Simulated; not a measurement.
## V_K (site 1) in K2MoO4 (C2/m), charge −1

One charge state (−1) of a vacancy in K2MoO4 (C2/m), run in a cell of 56 host atoms with 1 K taken out.

Method: plane-wave PAW DFT, PBEsol; relaxation and single points of a defect supercell at fixed charge in a uniform background.

## 1. Starting point

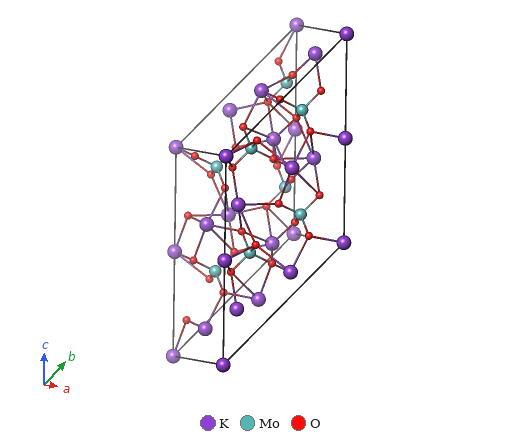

The cell as given, slightly off an axis (potassium purple, molybdenum teal, oxygen red). Bonds to atoms that aren't drawn are left out. Some periodic images of atoms are drawn too.

The cell holds 55 atoms: 15 K, 8 Mo and 32 O. Its edges and angles: a = 9.638 Å, b = 11.282 Å, c = 13.703 Å, α = 44.1°, β = 91.4°, γ = 81.4°. It derives from K2MoO4 (space group C2/m). Nearest the centre at fractional (0.296, 0.453, 0.704): O41 at 2.65 Å, O37 at 2.75 Å, O25 at 2.75 Å, O45 at 2.75 Å, O35 at 2.91 Å, O28 at 2.91 Å, O51 at 3.20 Å, O48 at 3.20 Å. The cell carries charge −1.

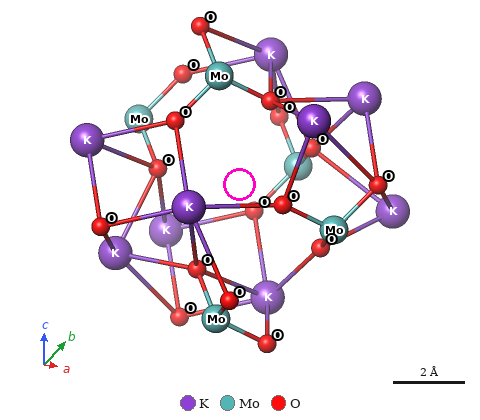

The atoms within 5 Å of the centre. A ring marks the centre wherever it is empty.

Screening for the image-charge correction: ε∞ = (2.71, 2.75, 2.72), ε0 = principal values (5.40, 6.49, 13.84), from a response run on this crystal (DFPT, PBEsol) at that run's own cell.

The cell's shortest repeat is 9.6 Å.

## 2. Relaxation, PBEsol

Each atom starts 0.05 Å or so off its site in a random direction: a symmetric start keeps its symmetry, and would miss off-centre moves and Jahn–Teller distortions. Forces are taken at one point at (¼, ¼, ¼). The cell holds 1 electron more than the neutral one, with a uniform background that keeps it neutral on the whole.

Contents of qm1.relax/input.yaml:

```yaml
crystal:
  lattice:
    - [-3.24276049, 6.0559037, 6.76040207]
    - [9.04886798, 0.0, 6.73828767]
    - [12.29162847, 6.0559037, -0.0221144]
  atoms:
    - { symbol: K, position: [0.13761593, 0.62723073, 0.36238407] }
    - { symbol: K, position: [0.13761593, 0.62723073, 0.86238407] }
    - { symbol: K, position: [0.63761593, 0.12723073, 0.36238407] }
    - { symbol: K, position: [0.63761593, 0.12723073, 0.86238407] }
    - { symbol: K, position: [0.36238407, 0.87276927, 0.13761593] }
    - { symbol: K, position: [0.36238407, 0.87276927, 0.63761593] }
    - { symbol: K, position: [0.86238407, 0.37276927, 0.13761593] }
    - { symbol: K, position: [0.86238407, 0.37276927, 0.63761593] }
    - { symbol: K, position: [0.20372179, 0.04731594, 0.29627821] }
    - { symbol: K, position: [0.20372179, 0.04731594, 0.79627821] }
    - { symbol: K, position: [0.70372179, 0.54731594, 0.29627821] }
    - { symbol: K, position: [0.70372179, 0.54731594, 0.79627821] }
    - { symbol: K, position: [0.29627821, 0.45268406, 0.20372179] }
    - { symbol: K, position: [0.29627821, 0.45268406, 0.70372179] }
    - { symbol: K, position: [0.79627821, 0.95268406, 0.20372179] }
    - { symbol: K, position: [0.79627821, 0.95268406, 0.70372179] }
    - { symbol: Mo, position: [0.47504714, 0.29941831, 0.02495286] }
    - { symbol: Mo, position: [0.47504714, 0.29941831, 0.52495286] }
    - { symbol: Mo, position: [0.97504714, 0.79941831, 0.02495286] }
    - { symbol: Mo, position: [0.97504714, 0.79941831, 0.52495286] }
    - { symbol: Mo, position: [0.02495286, 0.20058169, 0.47504714] }
    - { symbol: Mo, position: [0.02495286, 0.20058169, 0.97504714] }
    - { symbol: Mo, position: [0.52495286, 0.70058169, 0.47504714] }
    - { symbol: Mo, position: [0.52495286, 0.70058169, 0.97504714] }
    - { symbol: O, position: [0.41436176, 0.51096924, 0.34694589] }
    - { symbol: O, position: [0.41436176, 0.51096924, 0.84694589] }
    - { symbol: O, position: [0.91436176, 0.01096924, 0.34694589] }
    - { symbol: O, position: [0.91436176, 0.01096924, 0.84694589] }
    - { symbol: O, position: [0.34694589, 0.72772311, 0.41436176] }
    - { symbol: O, position: [0.34694589, 0.72772311, 0.91436176] }
    - { symbol: O, position: [0.84694589, 0.22772311, 0.41436176] }
    - { symbol: O, position: [0.84694589, 0.22772311, 0.91436176] }
    - { symbol: O, position: [0.08563824, 0.98903076, 0.15305411] }
    - { symbol: O, position: [0.08563824, 0.98903076, 0.65305411] }
    - { symbol: O, position: [0.58563824, 0.48903076, 0.15305411] }
    - { symbol: O, position: [0.58563824, 0.48903076, 0.65305411] }
    - { symbol: O, position: [0.15305411, 0.77227689, 0.08563824] }
    - { symbol: O, position: [0.15305411, 0.77227689, 0.58563824] }
    - { symbol: O, position: [0.65305411, 0.27227689, 0.08563824] }
    - { symbol: O, position: [0.65305411, 0.27227689, 0.58563824] }
    - { symbol: O, position: [0.13656592, 0.22467252, 0.36343408] }
    - { symbol: O, position: [0.13656592, 0.22467252, 0.86343408] }
    - { symbol: O, position: [0.63656592, 0.72467252, 0.36343408] }
    - { symbol: O, position: [0.63656592, 0.72467252, 0.86343408] }
    - { symbol: O, position: [0.36343408, 0.27532748, 0.13656592] }
    - { symbol: O, position: [0.36343408, 0.27532748, 0.63656592] }
    - { symbol: O, position: [0.86343408, 0.77532748, 0.13656592] }
    - { symbol: O, position: [0.86343408, 0.77532748, 0.63656592] }
    - { symbol: O, position: [0.47534799, 0.14239928, 0.02465201] }
    - { symbol: O, position: [0.47534799, 0.14239928, 0.52465201] }
    - { symbol: O, position: [0.97534799, 0.64239928, 0.02465201] }
    - { symbol: O, position: [0.97534799, 0.64239928, 0.52465201] }
    - { symbol: O, position: [0.02465201, 0.35760072, 0.47534799] }
    - { symbol: O, position: [0.02465201, 0.35760072, 0.97534799] }
    - { symbol: O, position: [0.52465201, 0.85760072, 0.47534799] }
    - { symbol: O, position: [0.52465201, 0.85760072, 0.97534799] }
  supercell: [1, 1, 1]
  defects: [{ vacancy: 13 }]
total_charge: -1
basis:
  ecutwfc: 420
  xc_grid: 2
hamiltonian:
  xc: pbesol
kpoints:
  mp_grid: { grid: [1, 1, 1], shift: [0.25, 0.25, 0.25] }
scf:
  occupations: { method: fixed }
  max_iter: 60
output:
  forces: true
  charged_corrections:
    epsilon: [2.71, 2.75, 2.72]
    static_epsilon: [[6.43, 0.0, -0.24], [0.0, 13.84, 0.0], [-0.24, 0.0, 5.46]]
relax:
  f_tol: 0.02
  max_steps: 80
  random_displacement: { amplitude: 0.05, seed: 2059 }
checkpoint:
  write: "../qm1.relax.run"
  compress: false
  write_wavefunctions: true
  write_every: 100000
```

The run is started by

```sh
dft run input.yaml --threads 4 --pin off --max-ram 7536MiB --backend cpu --events-out ev --progress --plain --runs-dir out
```

Numbers of over 12 decimals in the logs are rounded to 6 here.

What it wrote:

```text
[... repeated set-up lines and file paths are left out, and long positions are rounded to six places ...]
Engine: dft, aarch64-unknown-linux-gnu
Pseudopotentials: kind: paw
Pseudopotential: K, paw, valence charge 9, recommended cutoff 420 eV (normal), K.paw
Pseudopotential: Mo, paw, valence charge 14, recommended cutoff 420 eV (normal), Mo.paw
Pseudopotential: O, paw, valence charge 6, recommended cutoff 420 eV (normal), O.paw
Functional definition: PBEsol
  exchange = pbesol_x
  correlation = pbesol_c
Crystal: 55 atoms, lattice volume = 1005.578 Å³
Basis set: ecut = 420 eV, 19613 PW (Γ), exchange–correlation on 144×160×192 points (8 copies of the dense FFT grid, shifted against one another)
Bands: 275, of which v1, the nominal top of the filled ones, is band 220 counted from 1 (219 counted from 0)
Symmetry: 1 space group operations
k-points: 1
Non-local potential: K, projectors of the file, l = 0: 3, l = 1: 2, l = 2: 2
Non-local potential: Mo, projectors of the file, l = 0: 3, l = 1: 2, l = 2: 2, l = 3: 1
Non-local potential: O, projectors of the file, l = 0: 2, l = 1: 2, l = 2: 1
PAW form: soft (Blöchl's): semilocal exchange-correlation on the pseudo side does not see the compensation charge
PAW frozen core: K, regenerated for the run's functional, and the local potential with it (the file was generated under x = pbe(κ = 0.804, μ = 0.219515), c = pbe(β = 0.066725))
PAW frozen core: Mo, regenerated for the run's functional, and the local potential with it (the file was generated under x = pbe(κ = 0.804, μ = 0.219515), c = pbe(β = 0.066725))
PAW frozen core: O, regenerated for the run's functional, and the local potential with it (the file was generated under x = pbe(κ = 0.804, μ = 0.219515), c = pbe(β = 0.066725))
PAW one-centre angular grid: K, 110 points (default); XC on 64 Gauss nodes
PAW one-centre angular grid: Mo, 590 points (default); XC on 64 Gauss nodes
PAW one-centre angular grid: O, 110 points (default); XC on 64 Gauss nodes
Initial density: superposition of atomic densities (neutral atoms scaled as one to the charged cell's electrons: chi_scale 0, normalization atom), corrected by the library's trained network
Initial wavefunctions: pseudopotential atomic-orbital guess
Functional: x = pbesol(κ = 0.804, μ = 0.123457), c = pbesol(β = 0.046)
SCF iter   1: F=—  HF=-79895.631776 eV  |F-HF|=—  |Δ(HF+E_count)|=         —  Δρ=1.29e-2  dr2=1.35e0  ethr=1.77e-3  ⟨swp⟩=5.0  Hψ=875  notcnv=0  defer=52
preconditioner: auto → Resta (q_TF=auto, 2.377 Å⁻¹)  ε∞=3.9  [insulator: Δε(μ)=3.893 eV  Ē_g=12.791 eV  n_scr=232 (ndim 8)  ℏωp=21.8 eV  f_vac=0.131  ε∞_Penn≈3.9]
SCF iter   2: F=—  HF=-79895.306585 eV  |F-HF|=—  |Δ(HF+E_count)|=   3.25e-1  Δρ=4.55e-3  dr2=3.11e-1  ethr=3.06e-4  ⟨swp⟩=2.0  Hψ=470  notcnv=0  defer=52
SCF iter   3: F=—  HF=-79895.256428 eV  |F-HF|=—  |Δ(HF+E_count)|=   5.02e-2  Δρ=2.02e-3  dr2=5.16e-2  ethr=7.06e-5  ⟨swp⟩=2.0  Hψ=327  notcnv=0  defer=53
SCF iter   4: F=—  HF=-79895.250331 eV  |F-HF|=—  |Δ(HF+E_count)|=   6.10e-3  Δρ=9.35e-4  dr2=1.33e-2  ethr=1.17e-5  ⟨swp⟩=2.0  Hψ=309  notcnv=0  defer=53
SCF iter   5: F=—  HF=-79895.250020 eV  |F-HF|=—  |Δ(HF+E_count)|=   3.11e-4  Δρ=8.02e-4  dr2=7.94e-3  ethr=3.03e-6  ⟨swp⟩=2.0  Hψ=404  notcnv=0  defer=53
SCF iter   6: F=—  HF=-79895.249196 eV  |F-HF|=—  |Δ(HF+E_count)|=   8.24e-4  Δρ=1.38e-4  dr2=3.50e-4  ethr=1.81e-6  ⟨swp⟩=2.0  Hψ=431  notcnv=0  defer=53
SCF iter   7: F=—  HF=-79895.249366 eV  |F-HF|=—  |Δ(HF+E_count)|=   1.70e-4  Δρ=1.44e-4  dr2=2.45e-4  ethr=7.95e-8  ⟨swp⟩=2.0  Hψ=397  notcnv=0  defer=53
SCF iter   8: F=—  HF=-79895.249348 eV  |F-HF|=—  |Δ(HF+E_count)|=   1.75e-5  Δρ=4.23e-5  dr2=2.29e-5  ethr=5.57e-8  ⟨swp⟩=2.0  Hψ=395  notcnv=0  defer=53
SCF iter   9: F=-79895.249355 eV  HF=-79895.249355 eV  |F-HF|=2.43e-7  |Δ(HF+E_count)|=   6.24e-6  Δρ=1.56e-5  dr2=3.07e-6  ethr=2.27e-9  ⟨swp⟩=4.0  Hψ=713  notcnv=0
SCF 1 converged in 9 iterations: F = -79895.249355 eV  dr2 = 3.07e-6
  greatest PAW one-centre occupation: 0.999 electrons in one spin orbital (limit 2), on the Mo atom at site 21 (counted from 0), in its partial waves of l = 0
relax step   1: F+E_penalty+E_count = -79895.24935475 eV  Δ(F+E_penalty+E_count) = +0.000e0 eV  max|allowed force component| = 5.094e0 eV/Å  Δτ_max = 0.0000 Å  (9 SCF iters, dr2 threshold 1.00e-5 eV, accepted)
[... the SCF cycles and remarks between the steps are left out from here to the last step ...]
relax step   2: F+E_penalty+E_count = -79896.60070394 eV  Δ(F+E_penalty+E_count) = -1.351e0 eV  max|allowed force component| = 9.119e-1 eV/Å  Δτ_max = 0.1950 Å  (8 SCF iters, dr2 threshold 1.00e-4 eV, accepted)
relax step   3: F+E_penalty+E_count = -79896.80808608 eV  Δ(F+E_penalty+E_count) = -2.074e-1 eV  max|allowed force component| = 3.335e-1 eV/Å  Δτ_max = 0.2000 Å  (7 SCF iters, dr2 threshold 5.20e-5 eV, accepted)
relax step   4: F+E_penalty+E_count = -79896.83964217 eV  Δ(F+E_penalty+E_count) = -3.156e-2 eV  max|allowed force component| = 3.830e-2 eV/Å  Δτ_max = 0.0811 Å  (7 SCF iters, dr2 threshold 6.95e-6 eV, accepted)
SCF iter   1: F=—  HF=-79896.842298 eV  |F-HF|=—  |Δ(HF+E_count)|=         —  Δρ=1.14e-3  dr2=8.96e-3  ethr=4.20e-5  ⟨swp⟩=5.0  Hψ=566  notcnv=0  defer=53
SCF iter   2: F=—  HF=-79896.840961 eV  |F-HF|=—  |Δ(HF+E_count)|=   1.34e-3  Δρ=6.27e-4  dr2=2.22e-3  ethr=2.04e-6  ⟨swp⟩=2.0  Hψ=328  notcnv=0  defer=51
SCF iter   3: F=—  HF=-79896.840794 eV  |F-HF|=—  |Δ(HF+E_count)|=   1.67e-4  Δρ=3.57e-4  dr2=1.25e-3  ethr=5.04e-7  ⟨swp⟩=2.0  Hψ=402  notcnv=0  defer=44
SCF iter   4: F=—  HF=-79896.840618 eV  |F-HF|=—  |Δ(HF+E_count)|=   1.76e-4  Δρ=6.67e-5  dr2=4.65e-5  ethr=2.84e-7  ⟨swp⟩=2.0  Hψ=384  notcnv=0  defer=43
SCF iter   5: F=—  HF=-79896.840860 eV  |F-HF|=—  |Δ(HF+E_count)|=   2.42e-4  Δρ=4.47e-5  dr2=2.28e-5  ethr=1.06e-8  ⟨swp⟩=2.0  Hψ=403  notcnv=0  defer=43
SCF iter   6: F=—  HF=-79896.840858 eV  |F-HF|=—  |Δ(HF+E_count)|=   1.62e-6  Δρ=1.73e-5  dr2=3.16e-6  ethr=5.18e-9  ⟨swp⟩=2.0  Hψ=391  notcnv=0  defer=43
SCF iter   7: F=—  HF=-79896.840860 eV  |F-HF|=—  |Δ(HF+E_count)|=   1.42e-6  Δρ=5.15e-6  dr2=3.18e-7  ethr=7.18e-10  ⟨swp⟩=2.0  Hψ=328  notcnv=0  defer=43
SCF iter   8: F=—  HF=-79896.840860 eV  |F-HF|=—  |Δ(HF+E_count)|=   1.78e-7  Δρ=3.80e-6  dr2=1.61e-7  ethr=2.27e-11  ⟨swp⟩=4.0  Hψ=815  notcnv=0
SCF iter   9: F=-79896.840860 eV  HF=-79896.840860 eV  |F-HF|=1.08e-8  |Δ(HF+E_count)|=   1.05e-8  Δρ=6.71e-7  dr2=5.81e-9  ethr=2.27e-11  ⟨swp⟩=3.0  Hψ=708  notcnv=0
SCF 5 converged in 9 iterations: F = -79896.840860 eV  dr2 = 5.81e-9
relax step   5: F+E_penalty+E_count = -79896.84085999 eV  Δ(F+E_penalty+E_count) = -1.218e-3 eV  max|allowed force component| = 9.797e-3 eV/Å  Δτ_max = 0.0260 Å  (9 SCF iters, accepted)
NSCF: frozen V_eff on 1 k-points
the band table was solved once a step of the walk had ended and its energy, with any forces and stress, was formed, with the checks that follow a solve (1162 applications of the Hamiltonian). They found nothing against the state; [...]
SCF converged after 9 iterations
Free energy (F): -79896.840860 eV
Harris-Foulkes:  -79896.840860 eV  (|F-HF|=1.08e-8)
Internal energy: -79896.840860 eV  (E = F + TS)
E sigma→0 (E₀):  -79896.840860 eV
Fermi energy:    3.217620 eV
--- Per-component energies (eV) ---
  E_band       = -4281.622689
  E_kinetic    = 12900.839398
  E_local      = -36972.398291  (includes V_loc(G=0)·N_el)
  E_nonlocal   = 2892.355508
  E_hartree    = 13443.759418
  E_xc         = -5785.087167
  E_vxc        = -7261.630336  (∫ρ·V_xc dr)
  E_paw        = -41438.969488  (= ΣΔE_a)
  E_vpaw       = -2728.385512  (= ΣTr[D̂ρ^β])
  E_aug_tail   = 0.078560  (compensation charges beyond the density's cutoff)
  E_ewald      = -24941.840683
  E_core_change = 4.421885  (= ΣΔE_core)
  E_smearing   = -0.000000  (= −TS)
  E_closure    = 0.000000  (closes the sum)
  E_deformation_potential = -12.674936  (in the stress; not in F)
  Σ components = -79896.840860   (vs F -79896.840860, Δ=0.00e0)
--- Forces (eV/Å), atoms counted from 1 ---
  atom   1  K     -0.00369578     0.00207291    -0.00093762
  atom   2  K      0.00176319    -0.00106796    -0.00109451
  [... 16 atoms left out ...]
  atom  19  Mo     0.00301275    -0.00641391    -0.00555068
  [... 2 atoms left out ...]
  atom  22  Mo    -0.00215870     0.00601170     0.00223023
  [... 2 atoms left out ...]
  atom  25  O     -0.00460742     0.00264429    -0.00071278
  [... 2 atoms left out ...]
  atom  28  O     -0.00154467     0.00140104     0.00202209
  [... 6 atoms left out ...]
  atom  35  O      0.00189663    -0.00389157     0.00047950
  [... 1 atom left out ...]
  atom  37  O      0.00081793     0.00239077    -0.00255816
  [... 3 atoms left out ...]
  atom  41  O      0.00303160    -0.00107269     0.00140337
  [... 3 atoms left out ...]
  atom  45  O      0.00081452     0.00066602    -0.00356867
  [... 2 atoms left out ...]
  atom  48  O      0.00322759    -0.00049922     0.00155573
  [... 2 atoms left out ...]
  atom  51  O      0.00105520     0.00166469     0.00342055
  [... 4 atoms left out ...]
  max |Σ_I F_I| component: 2.00e-5 eV/Å
--- Charged-cell corrections in eV (Makov–Payne, q = -1.000 e, ε = [[6.430, 0.000, -0.240], [0.000, 13.840, 0.000], [-0.240, 0.000, 5.460]]) ---
  F (periodic)     = -79896.840860  (uncorrected; the corrections below are reported, never added to it)
  E_corr1          = +0.250368  (monopole, q²α_M/2ε̄L, of the cell on which ε is isotropic)
  F Makov-Payne    = -79896.590492  (F + E_corr1; no measured alignment; for a localised charge, not one spread in a band: unchecked)
  no potential alignment in this run, which stands beside a crystal: run the host's input off dft write-host-input, and read the two finished runs by dft place-levels (neither reads a slab, a wire or a sheet, whose cell leaves a vacuum)
--- Band table (eV) ---
  k-point 0: bands = ["-57.0082", "-57.0073", "-56.9154", "-56.8846", [... 267 left out ...] "11.6052", "11.6953", "11.7414", "11.7691"]
--- Relaxed structure (5 steps of the walk, 5 accepted, 0 SCFs on fresh bases) ---
  F+E_penalty+E_count = -79896.84085999 eV   max|allowed force component| = 9.797e-3 eV/Å
  atoms:
    - { symbol: K, position: [0.155807, 0.602647, 0.400956] }
    - { symbol: K, position: [0.143376, 0.618300, 0.856097] }
    [... 16 atoms left out ...]
    - { symbol: Mo, position: [0.974320, 0.803157, 0.522613] }
    [... 2 atoms left out ...]
    - { symbol: Mo, position: [0.530096, 0.703471, 0.471641] }
    [... 2 atoms left out ...]
    - { symbol: O, position: [0.425824, 0.508875, 0.848127] }
    [... 2 atoms left out ...]
    - { symbol: O, position: [0.353911, 0.739311, 0.402054] }
    [... 6 atoms left out ...]
    - { symbol: O, position: [0.595905, 0.493015, 0.648223] }
    [... 1 atom left out ...]
    - { symbol: O, position: [0.152723, 0.785072, 0.572553] }
    [... 3 atoms left out ...]
    - { symbol: O, position: [0.130637, 0.211101, 0.872947] }
    [... 3 atoms left out ...]
    - { symbol: O, position: [0.365273, 0.260616, 0.632438] }
    [... 2 atoms left out ...]
    - { symbol: O, position: [0.484098, 0.131334, 0.038315] }
    [... 2 atoms left out ...]
    - { symbol: O, position: [0.964007, 0.651713, 0.517987] }
    [... 4 atoms left out ...]
```

Run time: 58 s. Hardware: 4 threads of Arm Neoverse V2, shared host; peak memory 1.9 GiB; 3.7 min of CPU time.

The steps of the relaxation:

| step | energy less that of the first step (eV) | largest force component (eV/Å) |
| --- | --- | --- |
| 1 | 0.0000 | 5.0940 |
| 2 | -1.3513 | 0.9119 |
| 3 | -1.5587 | 0.3335 |
| 4 | -1.5903 | 0.0383 |
| 5 | -1.5915 | 0.0098 |

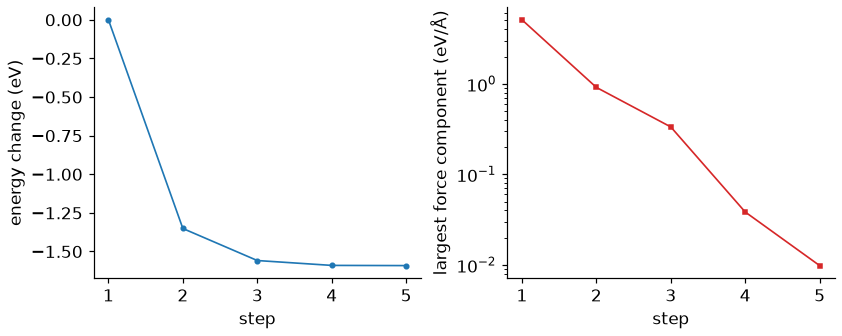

Energy and largest force along the relaxation.

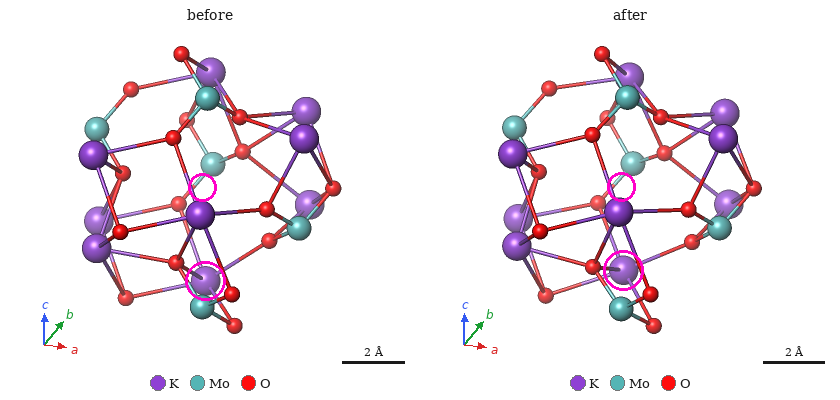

Before and after: the atoms that start within 5 Å of the centre. K1, which moves most, is ringed if it is among them. A ring with no atom in it marks the empty centre.

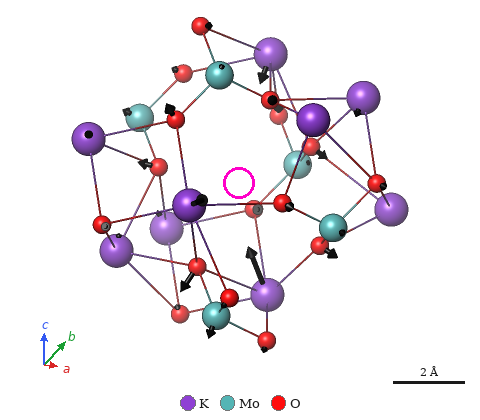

Displacements in the relaxation from the typed sites near the centre, exaggerated, the mean shift taken out; the longest in the cell stands for 0.40 Å. A ring marks the centre wherever it is empty.

The atoms that moved most (Å, from the sites as typed, ahead of the random displacement, the mean shift of all atoms taken out):

| atom | dx | dy | dz | length |
| --- | --- | --- | --- | --- |
| K1 | 0.200 | 0.343 | -0.048 | 0.400 |
| K4 | 0.187 | -0.309 | -0.051 | 0.365 |
| O45 | -0.183 | -0.015 | -0.091 | 0.205 |
| K2 | -0.170 | -0.004 | -0.025 | 0.172 |
| O49 | -0.160 | -0.008 | 0.039 | 0.165 |
| O48 | 0.047 | 0.135 | -0.020 | 0.144 |
| O28 | -0.062 | -0.033 | 0.121 | 0.140 |
| O41 | 0.020 | 0.021 | -0.136 | 0.139 |

The largest force component ends at 0.0098 eV/Å, within the tolerance of 0.02 eV/Å. The energy fell by 1.59 eV, counted from the randomly displaced start.

Neighbours of the ideal centre at the end:

| atom | distance (Å) |
| --- | --- |
| O41 | 2.785 |
| O25 | 2.791 |
| O37 | 2.802 |
| O45 | 2.956 |
| O35 | 3.022 |
| O28 | 3.049 |
| K1 | 3.294 |
| O51 | 3.318 |
| K4 | 3.330 |
| O48 | 3.344 |

(Continued in part 2 of 2.)

[Logs are printed without paths, hosts, clocks, repeated set-up lines and the standing remarks that a program may print on its own settings, such as how far it seeks lower states.]

[Hosts, paths, dates, database ids (printed as entryN), source tags and the programs' standing remarks are cut or masked in the printed files.]

[A defect's name tells the site on which it was built; relaxed atoms can leave that site.]

[For some hosts the program warned that the k-mesh of the response run may be too coarse for force constants and the static dielectric constant; such warnings are not shown here.]
